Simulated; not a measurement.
## Geometry relaxation of TiPd₃ (part 1 of 2)

TiPd₃ (Pm-3m, 4 atoms in the cell), computed with DFT PBE, scalar-relativistic, plane waves, PAW, no spin polarisation.

The structure derives from an entry of the Crystallography Open Database.

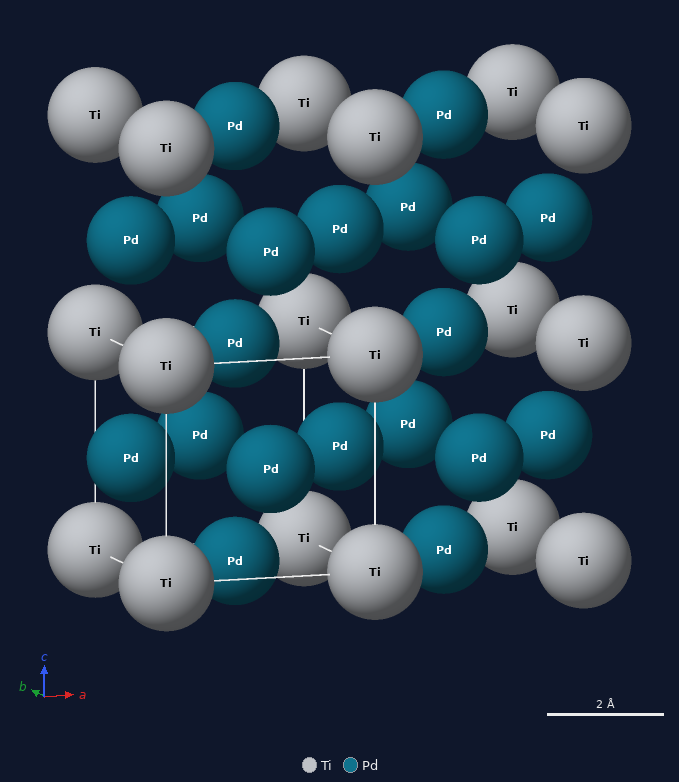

Figure 1. The starting structure (spheres-only view of the cell of the calculation, repeated 2 × 1 × 2, seen slightly off an axis).

### Input file
```yaml
crystal:
  lattice:
    - [3.82, 0.0, 0.0]
    - [0.0, 3.82, 0.0]
    - [0.0, 0.0, 3.82]
  atoms:
    - { symbol: Ti, position: [0.0, 0.0, 0.0] }
    - { symbol: Pd, position: [0.0, 0.5, 0.5] }
    - { symbol: Pd, position: [0.5, 0.0, 0.5] }
    - { symbol: Pd, position: [0.5, 0.5, 0.0] }
basis:
  ecutwfc: 420
kpoints:
  mp_grid: { grid: [6, 6, 6] }
hamiltonian:
  xc: pbe
scf:
  occupations: { method: gaussian, width: 0.1 }
output:
  forces: true
  stress: true
  eigenvalues: true
relax:
  adjacent_minimum: "off"
  f_tol: 0.05
  max_steps: 80
  cell: { stress_tol: 0.5 }
```

Run as:
```bash
dft run input.yaml --threads 1 --pin off --max-ram 2560MiB --backend cpu --events-out ev --progress --plain --runs-dir out
```

### What the program printed
```
Engine: dft, aarch64-unknown-linux-gnu
Pseudopotentials: kind: paw
Pseudopotential: Ti, paw, valence charge 12, recommended cutoff 420 eV (normal), Ti.paw
Pseudopotential: Pd, paw, valence charge 18, recommended cutoff 420 eV (normal), Pd.paw
Functional definition: PBE
  parameter kappa = 0.804
  parameter beta = 0.06672455060314922
  exchange = pbe_x(kappa = kappa, mu = beta*pi^2/3)
  correlation = pbe_c(beta = beta)
Crystal: 4 atoms, lattice volume = 55.743 Å³
Basis set: ecut = 420 eV, 1045 PW (Γ), exchange–correlation on 54×54×54 points (8 copies of the dense FFT grid, shifted against one another)
Bands: 40, of which v1, the nominal top of the filled ones, is band 33 counted from 1 (32 counted from 0)
Symmetry: 48 space group operations
Space group: Pm-3m (ITA 221), of the structure as read, at distance tolerance 3.8e-5 Å
k-points: 20 of 216
Non-local potential: Ti, projectors of the file, l = 0: 3, l = 1: 2, l = 2: 3, l = 3: 1
Non-local potential: Pd, projectors of the file, l = 0: 2, l = 1: 2, l = 2: 2, l = 3: 1
PAW form: soft (Blöchl's): semilocal exchange-correlation on the pseudo side does not see the compensation charge
PAW one-centre angular grid: Ti, 590 points (default); XC on 64 Gauss nodes
PAW one-centre angular grid: Pd, 590 points (default); XC on 64 Gauss nodes
Initial density: superposition of atomic densities (neutral atoms: chi_scale 0, normalization atom), corrected by the library's trained network
Initial wavefunctions: pseudopotential atomic-orbital guess
Functional: x = pbe(κ = 0.804, μ = 0.2195149727645171), c = pbe(β = 0.06672455060314922)
SCF iter   1: F=—  HF=-23420.550105 eV  |F-HF|=—  |Δ(HF+E_count)|=         —  Δρ=4.90e-3  dr2=3.40e-3  ethr=1.77e-3  ⟨swp⟩=5.3  Hψ=2853  notcnv=0
preconditioner: auto → Kerker (q_TF=auto, 2.806 Å⁻¹)  [metal: Δε(μ)=0.033 eV  Ē_g=5.794 eV  σ=0.100 eV  W_gap=0.18  n_scr=18 (ndim 8)  ℏωp=29.0 eV  f_vac=0.000  D(μ)=1.05/eV (n_scr^D=6)]
SCF iter   2: F=—  HF=-23420.550395 eV  |F-HF|=—  |Δ(HF+E_count)|=   2.89e-4  Δρ=2.68e-3  dr2=1.16e-3  ethr=5.15e-6  ⟨swp⟩=1.6  Hψ=1011  notcnv=0
SCF iter   3: F=—  HF=-23420.550508 eV  |F-HF|=—  |Δ(HF+E_count)|=   1.13e-4  Δρ=2.83e-4  dr2=2.54e-5  ethr=1.75e-6  ⟨swp⟩=1.6  Hψ=870  notcnv=0
SCF iter   4: F=—  HF=-23420.550424 eV  |F-HF|=—  |Δ(HF+E_count)|=   8.39e-5  Δρ=6.24e-5  dr2=1.60e-6  ethr=3.86e-8  ⟨swp⟩=1.2  Hψ=781  notcnv=0
SCF iter   5: F=—  HF=-23420.550424 eV  |F-HF|=—  |Δ(HF+E_count)|=   1.20e-8  Δρ=1.70e-5  dr2=1.43e-7  ethr=2.43e-9  ⟨swp⟩=2.4  Hψ=1366  notcnv=0
SCF iter   6: F=-23420.550424 eV  HF=-23420.550424 eV  |F-HF|=2.30e-9  |Δ(HF+E_count)|=   6.52e-9  Δρ=4.26e-6  dr2=7.44e-9  ethr=1.52e-10  ⟨swp⟩=5.5  Hψ=2438  notcnv=0
SCF 1 converged in 6 iterations: F = -23420.550424 eV  dr2 = 7.44e-9
  greatest PAW one-centre occupation: 0.999 electrons in one spin orbital (limit 2), on the Pd atom at site 2 (counted from 0), in its partial waves of l = 0
relax step   1: F+E_penalty+E_count = -23420.55042411 eV  Δ(F+E_penalty+E_count) = +0.000e0 eV  max|allowed force component| = 3.159e-29 eV/Å  Δτ_max = 0.0000 Å  P = +17.887 GPa  Ω = 55.743 Å³  (6 SCF iters, dr2 threshold 1.00e-7 eV, accepted)
Crystal: 4 atoms, lattice volume = 63.421 Å³
Basis set: ecut = 420 eV, 1237 PW (Γ), exchange–correlation on 54×54×54 points (8 copies of the dense FFT grid, shifted against one another)
Initial density: handed on by an earlier stage of this run
Initial wavefunctions: those handed on with the density
SCF iter   1: F=—  HF=-23421.064049 eV  |F-HF|=—  |Δ(HF+E_count)|=         —  Δρ=4.80e-2  dr2=3.03e0  ethr=3.10e-3  ⟨swp⟩=4.2  Hψ=2486  notcnv=0
preconditioner: auto → Resta (q_TF=auto, 2.746 Å⁻¹)  ε∞=26.3  [insulator: Δε(μ)=0.136 eV  Ē_g=5.406 eV  σ=0.100 eV  W_gap=0.59  n_scr=26 (ndim 8)  ℏωp=27.2 eV  f_vac=0.000  D(μ)=0.89/eV (n_scr^D=6)  ε∞_Penn≈26.3]
SCF iter   2: F=—  HF=-23420.809257 eV  |F-HF|=—  |Δ(HF+E_count)|=   2.55e-1  Δρ=2.38e-2  dr2=8.34e-1  ethr=3.10e-3  ⟨swp⟩=2.0  Hψ=1063  notcnv=0  defer=15
preconditioner: auto → Kerker (q_TF=auto, 2.746 Å⁻¹)  [metal: Δε(μ)=0.073 eV  Ē_g=5.180 eV  σ=0.100 eV  W_gap=0.35  n_scr=26 (ndim 8)  ℏωp=27.2 eV  f_vac=0.000  D(μ)=1.18/eV (n_scr^D=6)]
SCF iter   3: F=—  HF=-23420.717742 eV  |F-HF|=—  |Δ(HF+E_count)|=   9.15e-2  Δρ=2.99e-3  dr2=6.20e-3  ethr=1.26e-3  ⟨swp⟩=2.0  Hψ=933  notcnv=0  defer=16
SCF iter   4: F=—  HF=-23420.717380 eV  |F-HF|=—  |Δ(HF+E_count)|=   3.62e-4  Δρ=1.03e-3  dr2=7.25e-4  ethr=9.39e-6  ⟨swp⟩=2.0  Hψ=1383  notcnv=0  defer=14
SCF iter   5: F=—  HF=-23420.717241 eV  |F-HF|=—  |Δ(HF+E_count)|=   1.38e-4  Δρ=3.00e-4  dr2=1.26e-4  ethr=1.10e-6  ⟨swp⟩=2.0  Hψ=1116  notcnv=0  defer=14
SCF iter   6: F=—  HF=-23420.717336 eV  |F-HF|=—  |Δ(HF+E_count)|=   9.47e-5  Δρ=9.56e-5  dr2=8.04e-6  ethr=1.91e-7  ⟨swp⟩=2.2  Hψ=1121  notcnv=0  defer=14
SCF iter   7: F=-23420.717335 eV  HF=-23420.717335 eV  |F-HF|=6.77e-8  |Δ(HF+E_count)|=   1.03e-6  Δρ=1.74e-5  dr2=2.41e-7  ethr=6.06e-10  ⟨swp⟩=5.5  Hψ=3332  notcnv=0
SCF 2 converged in 7 iterations: F = -23420.717335 eV  dr2 = 2.41e-7
  greatest PAW one-centre occupation: 0.999 electrons in one spin orbital (limit 2), on the Pd atom at site 3 (counted from 0), in its partial waves of l = 0
relax step   2: F+E_penalty+E_count = -23420.71733500 eV  Δ(F+E_penalty+E_count) = -1.669e-1 eV  max|allowed force component| = 1.653e-29 eV/Å  Δτ_max = 0.0000 Å  P = -7.634 GPa  Ω = 63.421 Å³  energy of the carried Pulay correction = -3.102e-3 eV  (7 SCF iters, dr2 threshold 4.00e-7 eV, accepted)
Crystal: 4 atoms, lattice volume = 60.912 Å³
Basis set: ecut = 420 eV, 1213 PW (Γ), exchange–correlation on 54×54×54 points (8 copies of the dense FFT grid, shifted against one another)
iter 1 solved again at ethr=4.88e-4 eV; its pass at ethr=3.10e-3 eV (dr2=3.22e-1 eV) is discarded
SCF iter   1: F=—  HF=-23420.821617 eV  |F-HF|=—  |Δ(HF+E_count)|=         —  Δρ=1.63e-2  dr2=3.23e-1  ethr=4.88e-4  ⟨swp⟩=1.0  Hψ=3352  notcnv=0
preconditioner: auto → Kerker (q_TF=auto, 2.765 Å⁻¹)  [metal: Δε(μ)=0.083 eV  Ē_g=5.082 eV  σ=0.100 eV  W_gap=0.43  n_scr=18 (ndim 8)  ℏωp=27.7 eV  f_vac=0.000  D(μ)=1.51/eV (n_scr^D=6)]
SCF iter   2: F=—  HF=-23420.800090 eV  |F-HF|=—  |Δ(HF+E_count)|=   2.15e-2  Δρ=8.62e-3  dr2=1.00e-1  ethr=4.88e-4  ⟨swp⟩=1.0  Hψ=800  notcnv=0
SCF iter   3: F=—  HF=-23420.790354 eV  |F-HF|=—  |Δ(HF+E_count)|=   9.74e-3  Δρ=1.40e-3  dr2=3.26e-3  ethr=1.52e-4  ⟨swp⟩=1.1  Hψ=802  notcnv=0
SCF iter   4: F=—  HF=-23420.790082 eV  |F-HF|=—  |Δ(HF+E_count)|=   2.72e-4  Δρ=3.06e-4  dr2=5.07e-5  ethr=4.93e-6  ⟨swp⟩=1.8  Hψ=910  notcnv=0
SCF iter   5: F=—  HF=-23420.790119 eV  |F-HF|=—  |Δ(HF+E_count)|=   3.74e-5  Δρ=6.46e-5  dr2=3.63e-6  ethr=7.69e-8  ⟨swp⟩=2.0  Hψ=1122  notcnv=0
SCF iter   6: F=-23420.790119 eV  HF=-23420.790119 eV  |F-HF|=2.12e-7  |Δ(HF+E_count)|=   4.93e-7  Δρ=2.00e-5  dr2=3.56e-7  ethr=6.06e-10  ⟨swp⟩=5.4  Hψ=2997  notcnv=0
SCF 3 converged in 6 iterations: F = -23420.790119 eV  dr2 = 3.56e-7
relax step   3: F+E_penalty+E_count = -23420.79011871 eV  Δ(F+E_penalty+E_count) = -7.278e-2 eV  max|allowed force component| = 7.626e-30 eV/Å  Δτ_max = 0.0000 Å  P = -1.284 GPa  Ω = 60.912 Å³  energy of the carried Pulay correction = -2.133e-3 eV  (6 SCF iters, dr2 threshold 4.00e-7 eV, accepted)
Crystal: 4 atoms, lattice volume = 60.428 Å³
Basis set: ecut = 420 eV, 1189 PW (Γ), exchange–correlation on 54×54×54 points (8 copies of the dense FFT grid, shifted against one another)
iter 1 solved again at ethr=1.82e-5 eV; its pass at ethr=3.10e-3 eV (dr2=1.20e-2 eV) is discarded
SCF iter   1: F=—  HF=-23420.793288 eV  |F-HF|=—  |Δ(HF+E_count)|=         —  Δρ=3.16e-3  dr2=1.22e-2  ethr=1.82e-5  ⟨swp⟩=1.0  Hψ=2590  notcnv=0
preconditioner: auto → Kerker (q_TF=auto, 2.769 Å⁻¹)  [metal: Δε(μ)=0.097 eV  Ē_g=5.227 eV  σ=0.100 eV  W_gap=0.50  n_scr=18 (ndim 8)  ℏωp=27.9 eV  f_vac=0.000  D(μ)=1.35/eV (n_scr^D=6)]
SCF iter   2: F=—  HF=-23420.792453 eV  |F-HF|=—  |Δ(HF+E_count)|=   8.35e-4  Δρ=1.68e-3  dr2=3.83e-3  ethr=1.82e-5  ⟨swp⟩=1.0  Hψ=800  notcnv=0
SCF iter   3: F=—  HF=-23420.792058 eV  |F-HF|=—  |Δ(HF+E_count)|=   3.96e-4  Δρ=2.33e-4  dr2=8.80e-5  ethr=5.80e-6  ⟨swp⟩=1.1  Hψ=802  notcnv=0
SCF iter   4: F=—  HF=-23420.792069 eV  |F-HF|=—  |Δ(HF+E_count)|=   1.10e-5  Δρ=5.80e-5  dr2=1.87e-6  ethr=1.33e-7  ⟨swp⟩=2.0  Hψ=997  notcnv=0
iter 5 did not close the SCF: its close was put off for the readings that it lacked (scf_convergence_deferred on its scf_iter line)
SCF iter   5: F=-23420.792069 eV  HF=-23420.792069 eV  |F-HF|=1.40e-7  |Δ(HF+E_count)|=   2.17e-7  Δρ=1.33e-5  dr2=2.21e-7  ethr=2.83e-9  ⟨swp⟩=2.0  Hψ=1126  notcnv=0
SCF iter   6: F=-23420.792069 eV  HF=-23420.792069 eV  |F-HF|=4.43e-9  |Δ(HF+E_count)|=   3.26e-8  Δρ=3.65e-6  dr2=9.26e-9  ethr=3.35e-10  ⟨swp⟩=2.1  Hψ=2707  notcnv=0
SCF 4 converged in 6 iterations: F = -23420.792069 eV  dr2 = 9.26e-9
  greatest PAW one-centre occupation: 0.999 electrons in one spin orbital (limit 2), on the Pd atom at site 1 (counted from 0), in its partial waves of l = 0
relax step   4: F+E_penalty+E_count = -23420.79206867 eV  Δ(F+E_penalty+E_count) = -1.950e-3 eV  max|allowed force component| = 8.809e-30 eV/Å  Δτ_max = 0.0000 Å  P = +0.128 GPa  Ω = 60.428 Å³  energy of the carried Pulay correction = -1.942e-3 eV  (6 SCF iters, dr2 threshold 4.00e-7 eV, accepted)
Initial wavefunctions: pseudopotential atomic-orbital guess (no wavefunctions were taken with the density)
iter 1 solved again at ethr=3.39e-8 eV; its pass at ethr=3.10e-3 eV (dr2=2.24e-5 eV) is discarded
SCF iter   1: F=—  HF=-23420.793019 eV  |F-HF|=—  |Δ(HF+E_count)|=         —  Δρ=5.70e-4  dr2=5.31e-6  ethr=3.39e-8  ⟨swp⟩=3.0  Hψ=4610  notcnv=0
preconditioner: auto → Kerker (q_TF=auto, 2.769 Å⁻¹)  [metal: Δε(μ)=0.089 eV  Ē_g=5.252 eV  σ=0.100 eV  W_gap=0.45  n_scr=18 (ndim 8)  ℏωp=27.9 eV  f_vac=0.000  D(μ)=1.32/eV (n_scr^D=6)]
SCF iter   2: F=—  HF=-23420.793376 eV  |F-HF|=—  |Δ(HF+E_count)|=   3.57e-4  Δρ=2.91e-4  dr2=1.49e-6  ethr=8.04e-9  ⟨swp⟩=1.6  Hψ=1024  notcnv=0
SCF iter   3: F=—  HF=-23420.793493 eV  |F-HF|=—  |Δ(HF+E_count)|=   1.17e-4  Δρ=1.12e-5  dr2=1.03e-8  ethr=2.26e-9  ⟨swp⟩=2.1  Hψ=1157  notcnv=0
iter 4 did not close the SCF: its close was put off for the readings that it lacked (scf_convergence_deferred on its scf_iter line)
SCF iter   4: F=-23420.793493 eV  HF=-23420.793493 eV  |F-HF|=5.82e-10  |Δ(HF+E_count)|=   1.38e-7  Δρ=1.60e-6  dr2=7.19e-10  ethr=1.56e-11  ⟨swp⟩=2.2  Hψ=1333  notcnv=0
iter 5 did not close the SCF: its close was put off for the readings that it lacked (scf_convergence_deferred on its scf_iter line)
SCF iter   5: F=-23420.793493 eV  HF=-23420.793493 eV  |F-HF|=0.00e0  |Δ(HF+E_count)|=  8.15e-10  Δρ=3.10e-7  dr2=4.90e-11  ethr=1.09e-12  ⟨swp⟩=2.6  Hψ=1198  notcnv=0
SCF iter   6: F=-23420.793493 eV  HF=-23420.793493 eV  |F-HF|=7.28e-12  |Δ(HF+E_count)|=  7.28e-12  Δρ=7.69e-8  dr2=4.45e-12  ethr=1.00e-12  ⟨swp⟩=1.8  Hψ=1743  notcnv=0
SCF 5 converged in 6 iterations: F = -23420.793493 eV  dr2 = 4.45e-12
relax step   5: F+E_penalty+E_count = -23420.79349316 eV  Δ(F+E_penalty+E_count) = -1.424e-3 eV  max|allowed force component| = 1.328e-29 eV/Å  Δτ_max = 0.0000 Å  P = +0.111 GPa  Ω = 60.428 Å³  stress off target by 1.11e-1 GPa  SCF on the basis re-selected at this cell (its energy is not comparable with the rows above)  (6 SCF iters)
```

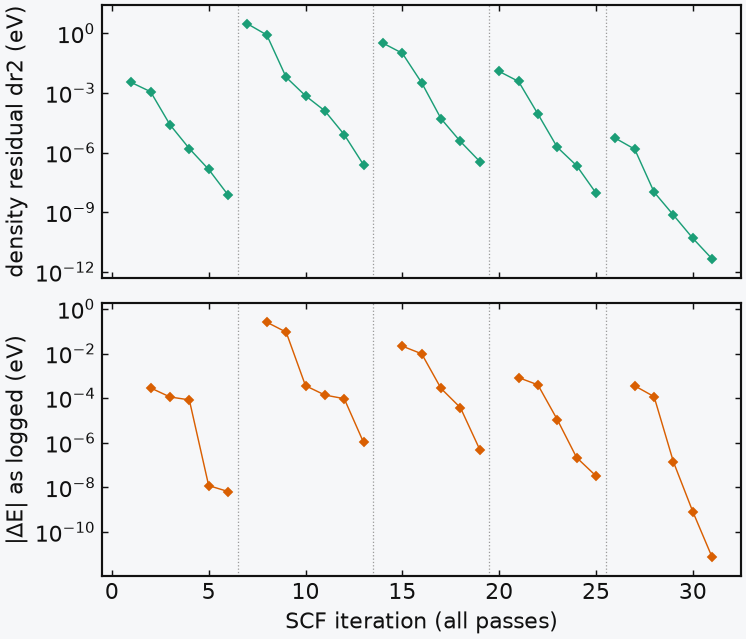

Figure 2. Convergence of the self-consistent field: density residual dr2 and size of the energy change against the SCF iteration. The dotted lines part the SCF passes of the relaxation: geometry steps, rejected trials and re-solves on a re-selected basis. The 5 passes take 6 to 7 iterations each, 31 in all.

The PBE cell relaxation behind this (4 atoms in its input) took 12 s (wall time) on one thread (processor not recorded). The program was a development build.
